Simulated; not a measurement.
**Run report: ZrS, geometry relaxation (part 1 of 2)**

System: ZrS (slab, 10 atoms in the cell).
Method: DFT PBE, scalar-relativistic, plane waves, PAW, no spin polarisation.

The structure derives from an entry of the Crystallography Open Database. The input holds or restrains some coordinates. Forces given for the steps count only the free coordinates. It belongs to a series of runs on one base structure; here: clean surface, atoms relaxed.

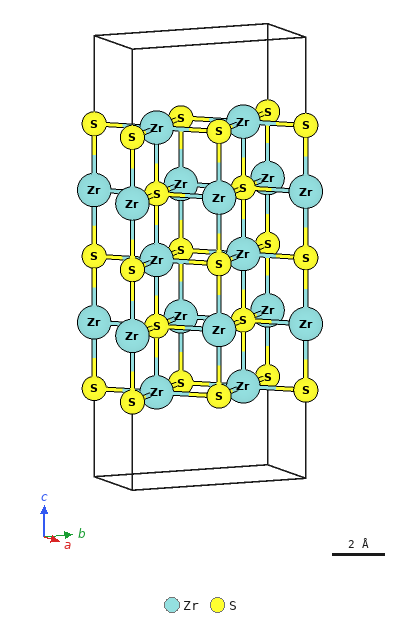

*The input geometry (ball-and-stick view of the 1 × 2 repeat of the cell, with the vacuum cut short, seen slightly off an axis). An atom can appear more than once, as a periodic image.*

Near neighbours in the periodic cell (some may lie outside the picture): Zr has 5 S at 2.62 to 2.63 Å; S has 5 Zr at 2.62 to 2.63 Å; Zr has 6 S at 2.62 to 2.63 Å; S has 6 Zr at 2.62 to 2.63 Å.

**Key numbers**

```tsv
quantity	value
outcome	converged under the restraints of the input
electrons treated	90
free energy	−25442.5977 eV
work function, top face	3.56 eV
work function, bottom face	3.24 eV
Fermi energy	4.838 eV
gap on the k-point mesh	none (metallic)
final volume	392.77 Å³
work function (upper face)	3.56 eV
largest force (length of the vector) at the end, held atoms and coordinates included	2.124 eV/Å
hardware	1 thread of Intel Xeon (Granite Rapids), 32 GiB of memory available, shared host
wall time	1.9 min
peak memory	0.66 GiB
```

**Input file**
```yaml
crystal:
  lattice:
    - [3.7123106, 0.0, 0.0]
    - [0.0, 3.7123106, 0.0]
    - [0.0, 0.0, 28.50000021]
  atoms:
    - { symbol: Zr, position: [0.5, 0.5, 0.3157894714] }
    - { symbol: S, position: [0.0, 0.0, 0.3157894714] }
    - { symbol: Zr, position: [0.0, 0.0, 0.4078947407] }
    - { symbol: S, position: [0.5, 0.5, 0.4078947407] }
    - { symbol: Zr, position: [0.5, 0.5, 0.5] }
    - { symbol: S, position: [0.0, 0.0, 0.5] }
    - { symbol: Zr, position: [0.0, 0.0, 0.5921052593] }
    - { symbol: S, position: [0.5, 0.5, 0.5921052593] }
    - { symbol: Zr, position: [0.5, 0.5, 0.6842105286] }
    - { symbol: S, position: [0.0, 0.0, 0.6842105286] }
basis:
  ecutwfc: 420.0
  fft_grid_basis: typed
kpoints:
  mp_grid: { grid: [7, 7, 1] }
hamiltonian:
  xc: pbe
scf:
  occupations: { method: gaussian, width: 0.05 }
output:
  forces: true
  eigenvalues: true
efield:
  axis: 3
  dipole_correction: true
  ramp_width: 0.04
relax:
  adjacent_minimum: "off"
  f_tol: 0.04
  max_steps: 40
  constraints: [{ sites: [0, 1, 2, 3] }]
```

Launched with:
```bash
dft run input.yaml --threads 1 --pin off --max-ram 2211MiB --backend cpu --events-out ev --progress --plain --runs-dir out
```

**Log**
```
Engine: dft, x86_64-unknown-linux-gnu
Pseudopotentials: kind: paw
Pseudopotential: Zr, paw, valence charge 12, recommended cutoff 420 eV (normal), Zr.paw
Pseudopotential: S, paw, valence charge 6, recommended cutoff 420 eV (normal), S.paw
Functional definition: PBE
  parameter kappa = 0.804
  parameter beta = 0.06672455060314922
  exchange = pbe_x(kappa = kappa, mu = beta*pi^2/3)
  correlation = pbe_c(beta = beta)
Crystal: 10 atoms, lattice volume = 392.766 Å³
Basis set: ecut = 420 eV, 7703 PW (Γ), exchange–correlation on 50×50×384 points (8 copies of the dense FFT grid, shifted against one another)
Bands: 55, of which v1, the nominal top of the filled ones, is band 45 counted from 1 (44 counted from 0)
Symmetry: 8 space group operations
k-points: 10 of 49
Non-local potential: Zr, projectors of the file, l = 0: 3, l = 1: 2, l = 2: 2, l = 3: 2
Non-local potential: S, projectors of the file, l = 0: 2, l = 1: 2, l = 2: 2
PAW form: soft (Blöchl's): semilocal exchange-correlation on the pseudo side does not see the compensation charge
PAW one-centre angular grid: Zr, 590 points (default); XC on 64 Gauss nodes
PAW one-centre angular grid: S, 110 points (default); XC on 64 Gauss nodes
Initial density: superposition of atomic densities (neutral atoms: chi_scale 0, normalization atom), corrected by the library's trained network
Initial wavefunctions: pseudopotential atomic-orbital guess
Functional: x = pbe(κ = 0.804, μ = 0.2195149727645171), c = pbe(β = 0.06672455060314922)
SCF iter   1: F=—  HF=-25442.142816 eV  |F-HF|=—  |Δ(HF+E_count)|=         —  Δρ=8.67e-3  dr2=7.14e0  ethr=1.77e-3  p=0.000 e·Å  D=2.39e-13 V/Å  ΔV_dip=-0.00 eV  dr2_dipole=6.32e-7  V_vac-E_F(+/−)=3.36/3.36 eV  ⟨swp⟩=9.1  Hψ=2604  notcnv=0
efield: sawtooth ramp at fractional position 0.9800 (placed from the atoms, in the widest stretch of the axis that holds none; the zero of the levels goes with the place), width 0.0400; the density the first Hamiltonian is built on has a dipole p = 0.000 e·Å; the dipole correction subtracts the counter field D = 2.39e-13 V/Å, which shifts the + side's vacuum level by -0.00 eV against the − side's; the planar-averaged density in the ramp window peaks in size at 2.4e-6 e/Å³
preconditioner: auto → LDOS  [metal: Δε(μ)=0.016 eV  Ē_g=7.566 eV  σ=0.050 eV  W_gap=0.18  n_scr=62 (ndim 8)  ℏωp=13.2 eV  f_vac=0.490  D(μ)=14.41/eV (n_scr^D=126)  β→1.0]
SCF iter   2: F=—  HF=-25441.976641 eV  |F-HF|=—  |Δ(HF+E_count)|=   1.66e-1  Δρ=4.13e-3  dr2=1.11e0  ethr=1.77e-3  p=-0.000 e·Å  D=-1.16e-5 V/Å  ΔV_dip=0.00 eV  dr2_dipole=4.44e-9  V_vac-E_F(+/−)=3.23/3.23 eV  ⟨swp⟩=2.0  Hψ=675  notcnv=0  defer=7
SCF iter   3: F=—  HF=-25441.955737 eV  |F-HF|=—  |Δ(HF+E_count)|=   2.09e-2  Δρ=1.95e-3  dr2=1.19e-1  ethr=1.23e-3  p=-0.000 e·Å  D=-3.48e-6 V/Å  ΔV_dip=0.00 eV  dr2_dipole=2.19e-8  V_vac-E_F(+/−)=3.12/3.12 eV  ⟨swp⟩=2.0  Hψ=584  notcnv=0  defer=20
SCF iter   4: F=—  HF=-25441.948639 eV  |F-HF|=—  |Δ(HF+E_count)|=   7.10e-3  Δρ=4.35e-4  dr2=4.59e-3  ethr=1.32e-4  p=-0.000 e·Å  D=-2.71e-6 V/Å  ΔV_dip=0.00 eV  dr2_dipole=2.61e-10  V_vac-E_F(+/−)=3.07/3.07 eV  ⟨swp⟩=2.0  Hψ=674  notcnv=0  defer=33
SCF iter   5: F=—  HF=-25441.948640 eV  |F-HF|=—  |Δ(HF+E_count)|=   5.39e-7  Δρ=1.20e-4  dr2=1.36e-4  ethr=5.11e-6  p=-0.000 e·Å  D=-1.73e-6 V/Å  ΔV_dip=0.00 eV  dr2_dipole=1.70e-12  V_vac-E_F(+/−)=3.06/3.06 eV  ⟨swp⟩=2.2  Hψ=656  notcnv=0  defer=33
SCF iter   6: F=-25441.948639 eV  HF=-25441.948653 eV  |F-HF|=1.43e-5  |Δ(HF+E_count)|=   1.36e-5  Δρ=4.03e-5  dr2=2.16e-5  ethr=4.44e-8  p=-0.000 e·Å  D=-9.75e-7 V/Å  ΔV_dip=0.00 eV  dr2_dipole=5.27e-10  V_vac-E_F(+/−)=3.06/3.06 eV  ⟨swp⟩=13.9  Hψ=3121  notcnv=0
SCF 1 converged in 6 iterations: F = -25441.948639 eV  dr2 = 2.16e-5
  greatest PAW one-centre occupation: 0.996 electrons in one spin orbital (limit 2), on the Zr atom at site 8 (counted from 0), in its partial waves of l = 0
relax step   1: F+E_penalty+E_count = -25441.94863914 eV  Δ(F+E_penalty+E_count) = +0.000e0 eV  max|allowed force component| = 1.920e0 eV/Å  Δτ_max = 0.0000 Å  (6 SCF iters, dr2 threshold 4.00e-5 eV, accepted)
Initial density: handed on by an earlier stage of this run
Initial wavefunctions: those handed on with the density
iter 1 solved again at ethr=1.19e-3 eV; its pass at ethr=3.10e-3 eV (dr2=1.07e0 eV) is discarded
SCF iter   1: F=—  HF=-25442.405615 eV  |F-HF|=—  |Δ(HF+E_count)|=         —  Δρ=5.34e-3  dr2=1.22e0  ethr=1.19e-3  p=-0.000 e·Å  D=-9.94e-7 V/Å  ΔV_dip=0.00 eV  dr2_dipole=4.72e-1  V_vac-E_F(+/−)=3.06/3.06 eV  ⟨swp⟩=1.8  Hψ=1919  notcnv=0  defer=25
efield: sawtooth ramp at fractional position 0.9800 (handed on by an earlier solve), width 0.0400; the density the first Hamiltonian is built on has a dipole p = -0.000 e·Å; the dipole correction subtracts the counter field D = -9.94e-7 V/Å, which shifts the + side's vacuum level by +0.00 eV against the − side's; the planar-averaged density in the ramp window peaks in size at 7.8e-7 e/Å³
preconditioner: auto → LDOS  [insulator: Δε(μ)=0.048 eV  Ē_g=7.565 eV  σ=0.050 eV  W_gap=0.51  n_scr=62 (ndim 8)  ℏωp=13.2 eV  f_vac=0.492  D(μ)=8.68/eV (n_scr^D=54)  ε∞_Penn≈4.1  β→1.0]
SCF iter   2: F=—  HF=-25442.369573 eV  |F-HF|=—  |Δ(HF+E_count)|=   3.60e-2  Δρ=3.11e-3  dr2=7.98e-2  ethr=1.19e-3  p=-0.001 e·Å  D=-2.53e-4 V/Å  ΔV_dip=0.01 eV  dr2_dipole=8.13e-4  V_vac-E_F(+/−)=3.06/3.05 eV  ⟨swp⟩=2.4  Hψ=794  notcnv=0  defer=25
SCF iter   3: F=—  HF=-25442.354883 eV  |F-HF|=—  |Δ(HF+E_count)|=   1.47e-2  Δρ=1.15e-3  dr2=3.97e-2  ethr=8.86e-5  p=-0.003 e·Å  D=-1.24e-3 V/Å  ΔV_dip=0.04 eV  dr2_dipole=1.16e-2  V_vac-E_F(+/−)=3.09/3.05 eV  ⟨swp⟩=2.9  Hψ=1020  notcnv=0  defer=30
SCF iter   4: F=—  HF=-25442.351831 eV  |F-HF|=—  |Δ(HF+E_count)|=   3.05e-3  Δρ=3.69e-4  dr2=6.07e-3  ethr=4.41e-5  p=-0.003 e·Å  D=-1.34e-3 V/Å  ΔV_dip=0.04 eV  dr2_dipole=2.57e-3  V_vac-E_F(+/−)=3.09/3.06 eV  ⟨swp⟩=2.1  Hψ=702  notcnv=0  defer=30
SCF iter   5: F=—  HF=-25442.351554 eV  |F-HF|=—  |Δ(HF+E_count)|=   2.77e-4  Δρ=8.88e-5  dr2=1.93e-4  ethr=6.75e-6  p=-0.004 e·Å  D=-1.66e-3 V/Å  ΔV_dip=0.05 eV  dr2_dipole=5.93e-5  V_vac-E_F(+/−)=3.11/3.06 eV  ⟨swp⟩=1.6  Hψ=592  notcnv=0  defer=30
SCF iter   6: F=-25442.351549 eV  HF=-25442.351552 eV  |F-HF|=2.51e-6  |Δ(HF+E_count)|=   1.89e-6  Δρ=2.43e-5  dr2=5.78e-6  ethr=1.11e-7  p=-0.004 e·Å  D=-1.70e-3 V/Å  ΔV_dip=0.05 eV  dr2_dipole=5.21e-7  V_vac-E_F(+/−)=3.11/3.06 eV  ⟨swp⟩=14.3  Hψ=3091  notcnv=0
SCF 2 converged in 6 iterations: F = -25442.351549 eV  dr2 = 5.78e-6
[... from here on the iterations of each SCF are left out, up to the last one ...]
relax step   2: F+E_penalty+E_count = -25442.35154934 eV  Δ(F+E_penalty+E_count) = -4.029e-1 eV  max|allowed force component| = 7.024e-1 eV/Å  Δτ_max = 0.1949 Å  (6 SCF iters, dr2 threshold 1.00e-4 eV, accepted)
efield: sawtooth ramp at fractional position 0.9800 (handed on by an earlier solve), width 0.0400; the density the first Hamiltonian is built on has a dipole p = -0.004 e·Å; the dipole correction subtracts the counter field D = -1.70e-3 V/Å, which shifts the + side's vacuum level by +0.05 eV against the − side's; the planar-averaged density in the ramp window peaks in size at 5.1e-7 e/Å³
eigensolver tolerance schedule calibrated: the retry pair's looser diagonalisation under-reported the residual by θ = 0.08 (0.16/decade); ethr = c·dr2/N_el runs at the constant in force after the calibration composes with the one it found (an armed cap, an earlier calibration), c = 4.0e-2
preconditioner: auto → LDOS  [metal: Δε(μ)=0.015 eV  Ē_g=7.528 eV  σ=0.050 eV  W_gap=0.17  n_scr=62 (ndim 8)  ℏωp=13.2 eV  f_vac=0.493  D(μ)=11.54/eV (n_scr^D=80)  β→1.0]
SCF 3 converged in 6 iterations: F = -25442.458455 eV  dr2 = 1.44e-5
relax step   3: F+E_penalty+E_count = -25442.45845460 eV  Δ(F+E_penalty+E_count) = -1.069e-1 eV  max|allowed force component| = 9.217e-1 eV/Å  Δτ_max = 0.1981 Å  (6 SCF iters, dr2 threshold 3.08e-5 eV, accepted)
efield: sawtooth ramp at fractional position 0.9800 (handed on by an earlier solve), width 0.0400; the density the first Hamiltonian is built on has a dipole p = -0.031 e·Å; the dipole correction subtracts the counter field D = -1.44e-2 V/Å, which shifts the + side's vacuum level by +0.41 eV against the − side's; the planar-averaged density in the ramp window peaks in size at 3.2e-7 e/Å³
preconditioner: auto → LDOS  [metal: Δε(μ)=0.044 eV  Ē_g=7.437 eV  σ=0.050 eV  W_gap=0.46  n_scr=62 (ndim 8)  ℏωp=13.2 eV  f_vac=0.486  D(μ)=8.15/eV (n_scr^D=52)  β→1.0]
SCF 4 converged in 6 iterations: F = -25442.529118 eV  dr2 = 7.46e-6
relax step   4: F+E_penalty+E_count = -25442.52911784 eV  Δ(F+E_penalty+E_count) = -7.066e-2 eV  max|allowed force component| = 3.874e-1 eV/Å  Δτ_max = 0.1984 Å  (6 SCF iters, dr2 threshold 1.00e-4 eV, accepted)
efield: sawtooth ramp at fractional position 0.9800 (handed on by an earlier solve), width 0.0400; the density the first Hamiltonian is built on has a dipole p = -0.026 e·Å; the dipole correction subtracts the counter field D = -1.21e-2 V/Å, which shifts the + side's vacuum level by +0.34 eV against the − side's; the planar-averaged density in the ramp window peaks in size at 6.1e-7 e/Å³
preconditioner: auto → LDOS  [metal: Δε(μ)=0.031 eV  Ē_g=7.425 eV  σ=0.050 eV  W_gap=0.32  n_scr=62 (ndim 8)  ℏωp=13.2 eV  f_vac=0.484  D(μ)=11.90/eV (n_scr^D=80)  β→1.0]
SCF 5 converged in 8 iterations: F = -25442.570403 eV  dr2 = 8.38e-6
relax step   5: F+E_penalty+E_count = -25442.57040295 eV  Δ(F+E_penalty+E_count) = -4.129e-2 eV  max|allowed force component| = 2.136e-1 eV/Å  Δτ_max = 0.1102 Å  (8 SCF iters, dr2 threshold 2.65e-5 eV, accepted)
efield: sawtooth ramp at fractional position 0.9800 (handed on by an earlier solve), width 0.0400; the density the first Hamiltonian is built on has a dipole p = -0.022 e·Å; the dipole correction subtracts the counter field D = -9.98e-3 V/Å, which shifts the + side's vacuum level by +0.28 eV against the − side's; the planar-averaged density in the ramp window peaks in size at 3.5e-7 e/Å³
preconditioner: auto → LDOS  [insulator: Δε(μ)=0.069 eV  Ē_g=7.332 eV  σ=0.050 eV  W_gap=0.67  n_scr=62 (ndim 8)  ℏωp=13.2 eV  f_vac=0.478  D(μ)=6.45/eV (n_scr^D=26)  ε∞_Penn≈4.3  β→1.0]
SCF 6 converged in 8 iterations: F = -25442.552383 eV  dr2 = 2.35e-6
relax step   6: F+E_penalty+E_count = -25442.55238254 eV  Δ(F+E_penalty+E_count) = +1.802e-2 eV  max|allowed force component| = 5.903e-1 eV/Å  Δτ_max = 0.1935 Å  (8 SCF iters, dr2 threshold 8.06e-6 eV, rejected (line search))
efield: sawtooth ramp at fractional position 0.9800 (handed on by an earlier solve), width 0.0400; the density the first Hamiltonian is built on has a dipole p = -0.023 e·Å; the dipole correction subtracts the counter field D = -1.04e-2 V/Å, which shifts the + side's vacuum level by +0.30 eV against the − side's; the planar-averaged density in the ramp window peaks in size at 6.4e-7 e/Å³
preconditioner: auto → LDOS  [metal: Δε(μ)=0.017 eV  Ē_g=7.388 eV  σ=0.050 eV  W_gap=0.19  n_scr=62 (ndim 8)  ℏωp=13.2 eV  f_vac=0.483  D(μ)=9.96/eV (n_scr^D=62)  β→1.0]
SCF 7 converged in 11 iterations: F = -25442.589178 eV  dr2 = 1.65e-8
relax step   7: F+E_penalty+E_count = -25442.58917829 eV  Δ(F+E_penalty+E_count) = -1.878e-2 eV  max|allowed force component| = 2.395e-1 eV/Å  Δτ_max = 0.0937 Å  (11 SCF iters, accepted)
efield: sawtooth ramp at fractional position 0.9800 (handed on by an earlier solve), width 0.0400; the density the first Hamiltonian is built on has a dipole p = -0.024 e·Å; the dipole correction subtracts the counter field D = -1.13e-2 V/Å, which shifts the + side's vacuum level by +0.32 eV against the − side's; the planar-averaged density in the ramp window peaks in size at 7.4e-7 e/Å³
preconditioner: auto → LDOS  [insulator: Δε(μ)=0.085 eV  Ē_g=7.356 eV  σ=0.050 eV  W_gap=0.76  n_scr=62 (ndim 8)  ℏωp=13.2 eV  f_vac=0.480  D(μ)=5.12/eV (n_scr^D=12)  ε∞_Penn≈4.2  β→1.0]
SCF 8 converged in 7 iterations: F = -25442.593851 eV  dr2 = 1.27e-6
relax step   8: F+E_penalty+E_count = -25442.59385083 eV  Δ(F+E_penalty+E_count) = -4.673e-3 eV  max|allowed force component| = 1.765e-1 eV/Å  Δτ_max = 0.0970 Å  (7 SCF iters, dr2 threshold 1.74e-5 eV, accepted)
efield: sawtooth ramp at fractional position 0.9800 (handed on by an earlier solve), width 0.0400; the density the first Hamiltonian is built on has a dipole p = -0.025 e·Å; the dipole correction subtracts the counter field D = -1.15e-2 V/Å, which shifts the + side's vacuum level by +0.33 eV against the − side's; the planar-averaged density in the ramp window peaks in size at 8.3e-7 e/Å³
preconditioner: auto → LDOS  [insulator: Δε(μ)=0.051 eV  Ē_g=7.360 eV  σ=0.050 eV  W_gap=0.51  n_scr=62 (ndim 8)  ℏωp=13.2 eV  f_vac=0.480  D(μ)=8.44/eV (n_scr^D=52)  ε∞_Penn≈4.2  β→1.0]
SCF 9 converged in 5 iterations: F = -25442.597678 eV  dr2 = 7.38e-6
relax step   9: F+E_penalty+E_count = -25442.59767842 eV  Δ(F+E_penalty+E_count) = -3.828e-3 eV  max|allowed force component| = 2.198e-2 eV/Å  Δτ_max = 0.0347 Å  (5 SCF iters, dr2 threshold 1.69e-5 eV, accepted)
iter 1 solved again at ethr=8.25e-9 eV; its pass at ethr=3.10e-3 eV (dr2=7.43e-6 eV) is discarded
SCF iter   1: F=—  HF=-25442.597699 eV  |F-HF|=—  |Δ(HF+E_count)|=         —  Δρ=1.62e-5  dr2=7.43e-6  ethr=8.25e-9  p=-0.024 e·Å  D=-1.11e-2 V/Å  ΔV_dip=0.32 eV  dr2_dipole=2.23e-6  V_vac-E_F(+/−)=3.56/3.24 eV  ⟨swp⟩=1.0  Hψ=1360  notcnv=0
efield: sawtooth ramp at fractional position 0.9800 (handed on by an earlier solve), width 0.0400; the density the first Hamiltonian is built on has a dipole p = -0.024 e·Å; the dipole correction subtracts the counter field D = -1.11e-2 V/Å, which shifts the + side's vacuum level by +0.32 eV against the − side's; the planar-averaged density in the ramp window peaks in size at 9.7e-7 e/Å³
preconditioner: auto → LDOS  [insulator: Δε(μ)=0.054 eV  Ē_g=7.361 eV  σ=0.050 eV  W_gap=0.54  n_scr=62 (ndim 8)  ℏωp=13.2 eV  f_vac=0.480  D(μ)=8.20/eV (n_scr^D=52)  ε∞_Penn≈4.2  β→1.0]
SCF iter   2: F=—  HF=-25442.597687 eV  |F-HF|=—  |Δ(HF+E_count)|=   1.19e-5  Δρ=7.54e-6  dr2=1.72e-6  ethr=8.25e-9  p=-0.024 e·Å  D=-1.11e-2 V/Å  ΔV_dip=0.32 eV  dr2_dipole=1.41e-8  V_vac-E_F(+/−)=3.55/3.24 eV  ⟨swp⟩=2.0  Hψ=663  notcnv=0
SCF iter   3: F=—  HF=-25442.597687 eV  |F-HF|=—  |Δ(HF+E_count)|=   2.22e-7  Δρ=7.58e-6  dr2=2.10e-6  ethr=1.91e-9  p=-0.024 e·Å  D=-1.11e-2 V/Å  ΔV_dip=0.32 eV  dr2_dipole=9.76e-7  V_vac-E_F(+/−)=3.56/3.24 eV  ⟨swp⟩=2.0  Hψ=732  notcnv=0
SCF iter   4: F=-25442.597687 eV  HF=-25442.597687 eV  |F-HF|=1.17e-9  |Δ(HF+E_count)|=   1.73e-7  Δρ=1.17e-6  dr2=2.42e-8  ethr=1.11e-10  p=-0.024 e·Å  D=-1.11e-2 V/Å  ΔV_dip=0.32 eV  dr2_dipole=2.10e-10  V_vac-E_F(+/−)=3.56/3.24 eV  ⟨swp⟩=5.4  Hψ=2362  notcnv=0
SCF 10 converged in 4 iterations: F = -25442.597687 eV  dr2 = 2.42e-8
relax step  10: F+E_penalty+E_count = -25442.59768707 eV  Δ(F+E_penalty+E_count) = -8.651e-6 eV  max|allowed force component| = 2.139e-2 eV/Å  Δτ_max = 0.0000 Å  (4 SCF iters, accepted)
```

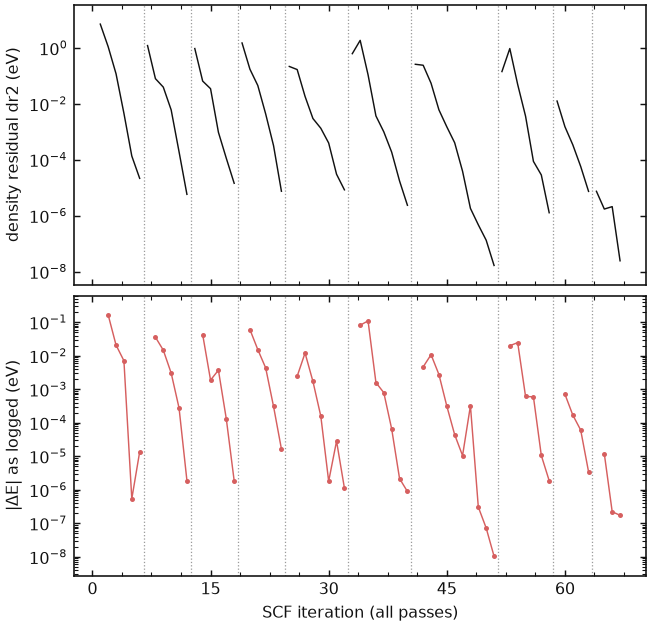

*Convergence of the self-consistent field: density residual dr2 and size of the energy change against the SCF iteration. The dotted lines part the SCF passes of the relaxation: geometry steps, rejected trials and re-solves on a re-selected basis.*

The 10 passes take 4 to 11 iterations each, 67 in all.
